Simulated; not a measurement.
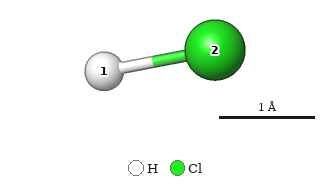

Figure 1. The structure as given in the input (ball-and-stick view, seen at a tilt; atoms are numbered from 1 in the order of the input).

# Run report: HCl, geometry relaxation

System: HCl.
Method: RKS PBE0-D4/def2-TZVP.

Figures and captions count atoms from 1; the log counts them from 0 in places.

Input
```yaml
crystal:
  periodic: [false, false, false]
  atoms:
    - {symbol: H, position_ang: [1.347166, -1.648236, -0.494991]}
    - {symbol: Cl, position_ang: [0.744689, -1.614450, 0.636673]}
basis:
  gaussian: {orbitals: def2-TZVP}
hamiltonian: {xc: pbe0, dispersion: d4}
relax: {f_tol: 0.005, max_steps: 200}
```

Launched with:
```bash
dft run in.yaml --threads 2 --pin off --events-out ev --progress --plain --max-ram 4352MiB
```

Output
```
Functional definition: PBE0
  name "PBE0"
  cite "Adamo & Barone, J. Chem. Phys. 110, 6158 (1999) doi:10.1063/1.478522"
  cite "Perdew, Burke & Ernzerhof, Phys. Rev. Lett. 77, 3865 (1996) doi:10.1103/PhysRevLett.77.3865"
  parent pbe
  parameter a = 0.25
  parameter kappa = 0.804
  parameter beta = 0.06672455060314922
  exchange = (1 - a)*pbe_x(kappa = kappa, mu = beta*pi^2/3) + a*exact_x
  correlation = pbe_c(beta = beta)
312 factors; their error is unknown
mean field evaluation 1: about -12535.0597 eV, gradient 9.4e0 eV
mean field evaluation 2: about -12535.1412 eV, gradient 8.7e0 eV
mean field evaluation 4: about -12535.2776 eV, gradient 2.2e-1 eV
mean field evaluation 8: about -12535.3162 eV, gradient 5.7e-4 eV
mean field -12535.31624460 eV, -460.6643752466 hartree, gradient 4.2e-5 eV, S^2 0.000000; 0 other end points of the search recorded, 0 dependent functions left out
the calculation of the forces begins
reference -12535.31625997 eV, -460.6643758112 hartree; 9, 9 occupied and 34, 34 virtual orbitals, 312 factors
relax step   1: F+E_penalty+E_count = -12535.32082538 eV  Δ(F+E_penalty+E_count) = +0.000e0 eV  max|allowed force component| = 1.024e-1 eV/Å  Δτ_max = 0.0000 Å  (21 SCF iters, accepted)
these checks for a lower state are left out or cut short: starts, cluster_reference, orbital_swaps, neighbouring_geometries, increment
312 factors; their error is unknown
mean field evaluation 16: about -12535.3164 eV, gradient 1.3e-4 eV
mean field -12535.31642247 eV, -460.6643817832 hartree, gradient 6.6e-6 eV, S^2 0.000000; 0 other end points of the search recorded, 0 dependent functions left out
the calculation of the forces begins
reference -12535.31643782 eV, -460.6643823474 hartree; 9, 9 occupied and 34, 34 virtual orbitals, 312 factors
relax step   2: F+E_penalty+E_count = -12535.32100154 eV  Δ(F+E_penalty+E_count) = -1.762e-4 eV  max|allowed force component| = 4.176e-2 eV/Å  Δτ_max = 0.0011 Å  (18 SCF iters, accepted)
these checks for a lower state are left out or cut short: starts, cluster_reference, orbital_swaps, neighbouring_geometries, increment
312 factors; their error is unknown
mean field -12535.31645841 eV, -460.6643831040 hartree, gradient 6.1e-6 eV, S^2 0.000000; 0 other end points of the search recorded, 0 dependent functions left out
the calculation of the forces begins
reference -12535.31647376 eV, -460.6643836679 hartree; 9, 9 occupied and 34, 34 virtual orbitals, 312 factors
relax step   3: F+E_penalty+E_count = -12535.32103631 eV  Δ(F+E_penalty+E_count) = -3.477e-5 eV  max|allowed force component| = 2.479e-4 eV/Å  Δτ_max = 0.0007 Å  (19 SCF iters, accepted)
312 factors; their error is unknown
mean field evaluation 32: about -12535.2778 eV, gradient 2.2e-1 eV
```

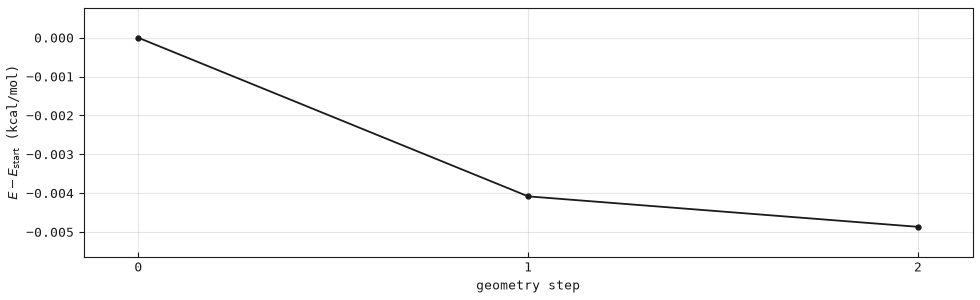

Figure 2. Progress of the relaxation, step by step (the first geometry is step 0 here and step 1 in the log). The atoms keep their places after the best rigid fit (all moves are under 0.005 Å). Over 2 geometry steps the energy falls by next to nothing (0.0 kcal/mol). The largest force component goes from 0.1 to 0.00025 eV/Å.

```
mean field -12535.31645841 eV, -460.6643831040 hartree, gradient 6.2e-6 eV, S^2 0.000000; 1 other end points of the search recorded, 0 dependent functions left out
the calculation of the forces begins
reference -12535.31647376 eV, -460.6643836679 hartree; 9, 9 occupied and 34, 34 virtual orbitals, 312 factors
Total energy: -12535.32105166 eV, -460.6645519026 hartree
Atom 0 at     1.346313    -1.648188    -0.493389 Å, force     0.000132    -0.000007    -0.000248 eV/Å
Atom 1 at     0.745542    -1.614498     0.635071 Å, force    -0.000132     0.000007     0.000248 eV/Å
Dipole moment:     0.123368    -0.006918    -0.231728 e Å
```

Trajectory as extended XYZ (Å, eV, eV/Å), 3 frames, from step=1 to step=3
```
2
Properties=species:S:1:pos:R:3:forces:R:3 step=1 energy=-12535.32083
H     1.3472   -1.6482   -0.4950   -0.0545   0.0031   0.1024
Cl    0.7447   -1.6144    0.6367    0.0545  -0.0031  -0.1024
2
Properties=species:S:1:pos:R:3:forces:R:3 step=2 energy=-12535.32100
H     1.3467   -1.6482   -0.4940   -0.0222   0.0012   0.0418
Cl    0.7452   -1.6145    0.6357    0.0222  -0.0012  -0.0418
2
Properties=species:S:1:pos:R:3:forces:R:3 step=3 energy=-12535.32104
H     1.3463   -1.6482   -0.4934    0.0001   0.0000  -0.0002
Cl    0.7455   -1.6145    0.6351   -0.0001   0.0000   0.0002
```

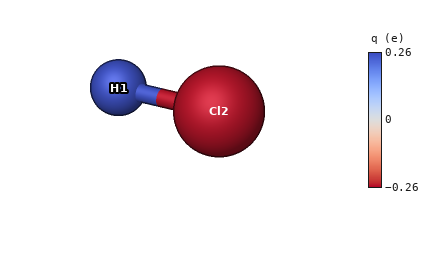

Figure 3. Mulliken charges, as the colour of each atom (ball-and-stick view, seen at a tilt; atoms are numbered from 1 in the order of the input). By element: H +0.25 and Cl −0.25 e.

Results in brief

| quantity | value |
| --- | --- |
| outcome | converged |
| total energy | −12535.3211 eV |
| mean-field energy | −12535.3165 eV |
| dispersion energy | −0.0046 eV |
| SCF solution under orbital rotations | stable |
| largest force (length of the vector) at the end | under 0.001 eV/Å |
| dipole moment | 1.26 D |
| hardware | 2 threads of Arm Neoverse V2, 23 GiB of memory available, shared host |
| wall time | 0.7 s (CPU time 1.2 s) |
| peak memory | 0.35 GiB |
